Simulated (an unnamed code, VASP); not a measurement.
# Co3O4: VASP beside the unnamed code

Aim: how closely do two programs agree when they are given the same cell, functional and k mesh?

Method: plane waves, with VASP 6.6.1 beside it; single point at PBE, DFT+U, in the unnamed code.

The database entry behind the starting cell differs from later determinations by our own check (0.1 to 0.3 % short, probably kX units), so it need not match the best structure at ambient conditions.

### 1. Set-up

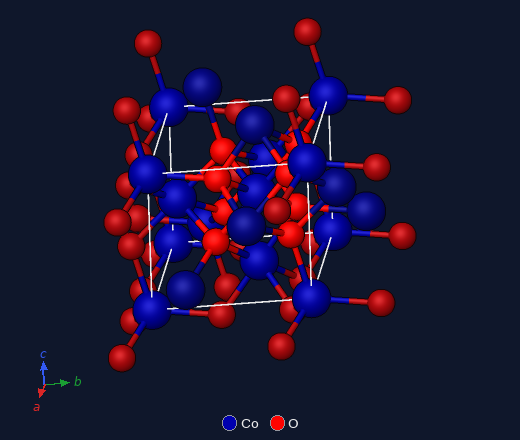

The starting structure, seen slightly off an axis (cobalt blue, oxygen red). Some periodic images of atoms are drawn too.

As a file:

```
Co O
1.0
     0.00000    4.03250    4.03250
     4.03250    0.00000    4.03250
     4.03250    4.03250    0.00000
Co O
6 8
Direct
  0.62500 0.62500 0.62500
  0.12500 0.62500 0.62500
  0.62500 0.62500 0.12500
  0.62500 0.12500 0.62500
  0.00000 0.00000 0.00000
  0.25000 0.25000 0.25000
  0.38800 0.38800 0.38800
  0.41400 0.86200 0.86200
  0.38800 0.38800 0.83600
  0.86200 0.41400 0.86200
  0.83600 0.38800 0.38800
  0.86200 0.86200 0.86200
  0.38800 0.83600 0.38800
  0.86200 0.86200 0.41400
```

### 2. VASP: single point, PBE, DFT+U

A single point gives forces, pressure and levels at one fixed geometry, so differences don't come from the geometry; what else differs is listed under the comparison.

Lines of VASP's logs that name or quote its potential files are left out.

Input file INCAR:

```
SYSTEM = Co3O4
PREC = Normal
ENCUT = 480
EDIFF = 1E-06
NELM = 150
ISMEAR = -1
SIGMA = 0.1
LREAL = .FALSE.
ALGO = Normal
GGA = PE
NBANDS = 73
ISPIN = 2
MAGMOM = 3 3 3 -3 3 3 0 0 0 0 0 0 0 0
LDAU = .TRUE.
LDAUTYPE = 2
LDAUL = 2 -1
LDAUU = 3.5 0
LDAUJ = 0 0
LDAUPRINT = 1
LASPH = .TRUE.
LMAXMIX = 4
LORBIT = 11
LWAVE = .FALSE.
LCHARG = .FALSE.
KPAR = 4
AMIX = 0.2
BMIX = 1E-04
AMIX_MAG = 0.8
BMIX_MAG = 1E-04
```

Input file POSCAR:

```
Co3O4
1.0
    0.0000000000      4.0325000000      4.0325000000
    4.0325000000      0.0000000000      4.0325000000
    4.0325000000      4.0325000000      0.0000000000
Co O
6 8
Direct
    0.6250000000      0.6250000000      0.6250000000
    0.1250000000      0.6250000000      0.6250000000
    0.6250000000      0.6250000000      0.1250000000
    0.6250000000      0.1250000000      0.6250000000
    0.0000000000      0.0000000000      0.0000000000
    0.2500000000      0.2500000000      0.2500000000
    0.3880000000      0.3880000000      0.3880000000
    0.4140000000      0.8620000000      0.8620000000
    0.3880000000      0.3880000000      0.8360000000
    0.8620000000      0.4140000000      0.8620000000
    0.8360000000      0.3880000000      0.3880000000
    0.8620000000      0.8620000000      0.8620000000
    0.3880000000      0.8360000000      0.3880000000
    0.8620000000      0.8620000000      0.4140000000
```

Input file KPOINTS:

```
Automatic mesh
0
Gamma
8 8 8
0 0 0
```

Potentials, in the order of the species: Co and O (PBE family, release 64).

On the command line:

```
mpirun -np 4 vasp_std
```

Numbers of over 12 decimals in the logs are rounded to 6 here.

Output:

```text
[banner, memory and clock lines left out]
running    4 mpi-ranks, on    1 nodes
 distrk:  each k-point on    1 cores,    4 groups
 distr:  one band on    1 cores,    1 groups

 POSCAR found type information on POSCAR CoO
 POSCAR found :  2 types and      14 ions
 LDA part: xc-table for (Slater+PW92), standard interpolation
 POSCAR, INCAR and KPOINTS ok, starting setup
 FFT: planning ... GRIDC
 FFT: planning ... GRID_SOFT
 FFT: planning ... GRID
 WAVECAR not read
 entering main loop
       N       E                     dE             d eps       ncg     rms          rms(c)
DAV:   1     0.120222435451E+04    0.12022E+04   -0.42956E+04 18980   0.164E+03
DAV:   2     0.117117534536E+03   -0.10851E+04   -0.97591E+03 19420   0.438E+02
DAV:   3    -0.909229578108E+02   -0.20804E+03   -0.19070E+03 20060   0.206E+02
DAV:   4    -0.103966741954E+03   -0.13044E+02   -0.12831E+02 21950   0.547E+01
DAV:   5    -0.104266445945E+03   -0.29970E+00   -0.29913E+00 22600   0.838E+00    0.660E+01
DAV:   6    -0.894507398450E+02    0.14816E+02   -0.73427E+01 28620   0.939E+01    0.746E+01
DAV:   7    -0.815514777088E+02    0.78993E+01   -0.69876E+01 25919   0.104E+02    0.635E+01
DAV:   8    -0.791548675141E+02    0.23966E+01   -0.10940E+01 28684   0.334E+01    0.391E+01
DAV:   9    -0.796342582898E+02   -0.47939E+00   -0.17376E+01 24635   0.595E+01    0.325E+01
DAV:  10    -0.807739525887E+02   -0.11397E+01   -0.84658E+00 27228   0.299E+01    0.186E+01
DAV:  11    -0.808584410202E+02   -0.84488E-01   -0.18433E+00 27588   0.203E+01    0.148E+01
DAV:  12    -0.810720984308E+02   -0.21366E+00   -0.32065E+00 31540   0.280E+01    0.613E+00
DAV:  13    -0.812145667022E+02   -0.14247E+00   -0.11013E+00 26472   0.155E+01    0.462E+00
DAV:  14    -0.813446118303E+02   -0.13005E+00   -0.25889E-01 28303   0.468E+00    0.250E+00
[...]
DAV:  38    -0.816091946303E+02   -0.98728E-04   -0.45001E-04 28784   0.185E-01    0.372E-02
DAV:  39    -0.816092771488E+02   -0.82518E-04   -0.67825E-04 27892   0.296E-01    0.478E-02
DAV:  40    -0.816092994595E+02   -0.22311E-04   -0.31128E-04 25648   0.119E-01    0.214E-02
DAV:  41    -0.816093032331E+02   -0.37736E-05   -0.43199E-05 24130   0.972E-02    0.158E-02
DAV:  42    -0.816093057828E+02   -0.25497E-05   -0.73201E-06 20992   0.272E-02    0.101E-02
DAV:  43    -0.816093069176E+02   -0.11348E-05   -0.26069E-06 16506   0.130E-02    0.606E-03
DAV:  44    -0.816093080999E+02   -0.11823E-05   -0.35262E-06 13556   0.238E-02    0.475E-03
DAV:  45    -0.816093085498E+02   -0.44993E-06   -0.42813E-06 14963   0.177E-02
   1 F= -.81609309E+02 E0= -.81508171E+02  d E =-.202275E+00  mag=    13.1889
```

Hardware: 4 MPI ranks of Intel Xeon 6975P-C (Granite Rapids), shared host.

OUTCAR, selected parts (step 2):

```text
ion  position               nearest neighbor table
   1  0.625  0.625  0.625-   8 1.92  10 1.92  11 1.92  13 1.92   9 1.92  14 1.92   2 2.85   3 2.85
                             4 2.85   3 2.85   4 2.85   2 2.85
   2  0.125  0.625  0.625-   9 1.92  10 1.92  13 1.92  14 1.92   7 1.92  12 1.92   1 2.85   3 2.85
                             4 2.85   1 2.85   3 2.85   4 2.85
   3  0.625  0.625  0.125-   8 1.92  10 1.92  11 1.92  13 1.92  12 1.92   7 1.92   1 2.85   1 2.85
                             2 2.85   4 2.85   4 2.85   2 2.85
   4  0.625  0.125  0.625-   8 1.92   9 1.92  11 1.92  14 1.92  12 1.92   7 1.92   1 2.85   3 2.85
                             1 2.85   2 2.85   3 2.85   2 2.85
   5  0.000  0.000  0.000-  12 1.93  10 1.93   8 1.93  14 1.93
   6  0.250  0.250  0.250-   7 1.93   9 1.93  11 1.93  13 1.93
   7  0.388  0.388  0.388-   2 1.92   3 1.92   4 1.92   6 1.93
   8  0.414  0.862  0.862-   3 1.92   4 1.92   1 1.92   5 1.93
   9  0.388  0.388  0.836-   2 1.92   4 1.92   1 1.92   6 1.93
  10  0.862  0.414  0.862-   2 1.92   3 1.92   1 1.92   5 1.93
  11  0.836  0.388  0.388-   3 1.92   4 1.92   1 1.92   6 1.93
  12  0.862  0.862  0.862-   2 1.92   3 1.92   4 1.92   5 1.93
  13  0.388  0.836  0.388-   2 1.92   3 1.92   1 1.92   6 1.93
  14  0.862  0.862  0.414-   2 1.92   4 1.92   1 1.92   5 1.93

  LATTYP: Found a face centered cubic cell.
 ALAT       =     8.0650000000

 Subroutine GETGRP returns: Found 48 space group operations
 (whereof 24 operations were pure point group operations)

The static configuration has the point symmetry T_d .
 The point group associated with its full space group is O_h .

 Found     65 irreducible k-points:

   k-points           NKPTS =     65   k-points in BZ     NKDIM =     65   number of bands    NBANDS=     73

   dimension x,y,z NGX =    32 NGY =   32 NGZ =   32
   dimension x,y,z NGXF=    64 NGYF=   64 NGZF=   64

   ENCUT  =  480.0 eV  35.28 Ry    5.94 a.u.  10.19 10.19 10.19*2*pi/ulx,y,z

   NELECT =     102.0000    total number of electrons

 k-points in reciprocal lattice and weights: Automatic mesh
   0.00000000  0.00000000  0.00000000       0.002
   0.12500000  0.00000000  0.00000000       0.012
   0.00000000  0.12500000  0.00000000       0.004
   0.25000000  0.00000000  0.00000000       0.012
   0.00000000  0.25000000  0.00000000       0.004
   0.37500000  0.00000000  0.00000000       0.012
   0.00000000  0.37500000  0.00000000       0.004
   0.50000000  0.00000000  0.00000000       0.006
   0.00000000  0.50000000  0.00000000       0.002
[...]
o =  0.9887  v =  0.8114 -0.4753  0.0525  0.3361 -0.0052  0.0000  0.0000  0.0000  0.0000  0.0000      0.0000  0.0000  0.0000  0.0000  0.0000  0.0000  0.0000  0.0000  0.0000  0.0000

 average (electrostatic) potential at core
       1 -82.8268       2 -82.8268       3 -82.8268       4 -82.9487       5 -81.6767
       6 -81.6767       7 -68.4713       8 -68.4713       9 -68.4713      10 -68.3374
      11 -68.4713      12 -68.4713      13 -68.3374      14 -68.4713

 E-fermi :   6.9315

 spin component 1
 k-point     1 :       0.0000    0.0000    0.0000
  band No.  band energies     occupation
    ...
     53       6.3840      0.99583
     54       6.3841      0.99582
     55       6.7804      0.81916
     56       6.9061      0.56301
     57       6.9061      0.56297
     58       6.9954      0.34547
     59       7.6805      0.00056
     60       7.6805      0.00056
     61       9.8020      0.00000
     62       9.8023      0.00000
    ...

 k-point     2 :       0.1250    0.0000    0.0000
  band No.  band energies     occupation
    ...
     53       6.3645      0.99656
     54       6.3732      0.99625
     55       6.7263      0.88613
     56       6.8350      0.72404
     57       6.8613      0.66845
     58       6.9597      0.42975
     59       7.6324      0.00090
     60       7.6646      0.00065
     61       9.7577      0.00000
     62       9.7740      0.00000
    ...

 k-point     3 :       0.0000    0.1250    0.0000
  band No.  band energies     occupation
    ...
     54       6.4599      0.99112
     55       6.7361      0.87583
     56       6.8472      0.69898
     57       6.8472      0.69894
     58       6.8777      0.63117
     59       7.6519      0.00074
     60       7.6520      0.00074
     61       9.7405      0.00000
     62       9.7407      0.00000
     63      10.8168      0.00000
    ...

 k-point     4 :       0.2500    0.0000    0.0000
  band No.  band energies     occupation
    ...
     54       6.3134      0.99794
     55       6.6064      0.96270
     56       6.6453      0.94589
     57       6.7375      0.87435
     58       6.8799      0.62615
     59       7.5339      0.00241
     60       7.6312      0.00091
     61       9.6587      0.00000
     62       9.7103      0.00000
     63      11.4002      0.00000
    ...

 k-point     5 :       0.0000    0.2500    0.0000
  band No.  band energies     occupation
    ...
     54       6.5218      0.98364
     55       6.5589      0.97646
     56       6.6247      0.95551
     57       6.7991      0.78973
     58       6.7991      0.78969
     59       7.5734      0.00163
     60       7.5735      0.00163
     61       9.6008      0.00000
     62       9.6010      0.00000
     63      11.4020      0.00000
    ...

 k-point     6 :       0.3750    0.0000    0.0000
  band No.  band energies     occupation
    ...
     54       6.2171      0.99921
     55       6.5056      0.98605
     56       6.5170      0.98440
     57       6.5926      0.96734
     58       6.7696      0.83459
     59       7.4570      0.00519
     60       7.6015      0.00123
     61       9.5694      0.00000
     62       9.6508      0.00000
     63      12.1160      0.00000
    ...

  Total       22.3274842     22.3274842     22.3274842      0.0722558      0.0722558     -0.0722558
  in kB      272.7704054    272.7704054    272.7704054      0.8827342      0.8827342     -0.8827342
  external PRESSURE =     272.7704054 kB  Pullay stress =       0.0000000 kB

  energy-cutoff  :      480.00
  volume of cell :      131.15
      direct lattice vectors                 reciprocal lattice vectors
     0.000000000  4.032500000  4.032500000    -0.123992560  0.123992560  0.123992560
     4.032500000  0.000000000  4.032500000     0.123992560 -0.123992560  0.123992560
     4.032500000  4.032500000  0.000000000     0.123992560  0.123992560 -0.123992560

 POSITION                                       TOTAL-FORCE (eV/Angst)
 -----------------------------------------------------------------------------------
      5.04062      5.04062      5.04062         0.000000     -0.000000      0.000000
      5.04062      3.02437      3.02437         0.000000      0.000000      0.000000
      3.02437      3.02437      5.04062         0.000000      0.000000     -0.000000
      3.02437      5.04062      3.02437         0.000000      0.000000     -0.000000
      0.00000      0.00000      0.00000         0.021302     -0.021302      0.021302
      2.01625      2.01625      2.01625        -0.021302      0.021302     -0.021302
      3.12922      3.12922      3.12922        -1.091299     -0.737577     -1.091299
      6.95203      5.14547      5.14547         1.091299     -1.091299     -0.737577
      4.93578      4.93578      3.12922         0.737577      1.091299     -1.091299
      5.14547      6.95203      5.14547        -0.988581      0.988581     -0.988581
      3.12922      4.93578      4.93578        -1.091299      1.091299      0.737577
      6.95203      6.95203      6.95203         1.091299      0.737577      1.091299
      4.93578      3.12922      4.93578         0.988581     -0.988581      0.988581
      5.14547      5.14547      6.95203        -0.737577     -1.091299      1.091299
 -----------------------------------------------------------------------------------
    total drift:                               -0.000000     -0.000000     -0.000000

  FREE ENERGIE OF THE ION-ELECTRON SYSTEM (eV)
  ---------------------------------------------------
  free  energy   TOTEN  =       -81.6093085498 eV

  energy  without entropy=      -81.4070332959  energy(sigma->0) =      -81.50817092

 total charge
# of ion       s       p       d       tot
------------------------------------------
    1        0.435   0.676   7.121   8.231
    2        0.435   0.676   7.121   8.231
    3        0.435   0.676   7.121   8.231
    4        0.431   0.671   7.124   8.227
    5        0.377   0.480   7.156   8.013
    6        0.377   0.480   7.156   8.013
    7        1.570   3.508   0.000   5.079
    8        1.570   3.508   0.000   5.079
    9        1.570   3.508   0.000   5.079
   10        1.568   3.514   0.000   5.082
   11        1.570   3.508   0.000   5.079
   12        1.570   3.508   0.000   5.079
   13        1.568   3.514   0.000   5.082
   14        1.570   3.508   0.000   5.079
--------------------------------------------------
tot         15.046  31.735  42.799  89.580

 magnetization (x)
# of ion       s       p       d       tot
------------------------------------------
    1        0.012   0.017   2.905   2.935
    2        0.012   0.017   2.905   2.935
    3        0.012   0.017   2.905   2.935
    4        0.000   0.005  -2.733  -2.728
    5        0.018   0.063   2.614   2.695
    6        0.018   0.063   2.614   2.695
    7        0.011   0.140   0.000   0.151
    8        0.011   0.140   0.000   0.151
    9        0.011   0.140   0.000   0.151
   10        0.021   0.220   0.000   0.241
   11        0.011   0.140   0.000   0.151
   12        0.011   0.140   0.000   0.151
   13        0.021   0.220   0.000   0.241
   14        0.011   0.140   0.000   0.151
--------------------------------------------------
tot          0.183   1.458  11.210  12.851

[... 6 further parts left out ...]
```

The run ends at a pressure of 27.28 GPa, with forces up to 1.7 eV/Å.

[end of part 1 of 2]

[Lines on the potential files, build, host, timing and source positions are cut from VASP's logs without a mark.]

[Logs are printed without paths, hosts, clocks, repeated set-up lines and the standing remarks that a program may print on its own settings, such as how far it seeks lower states.]

[Hosts, paths, dates, database ids (printed as entryN), source tags and the programs' standing remarks are cut or masked in the printed files.]
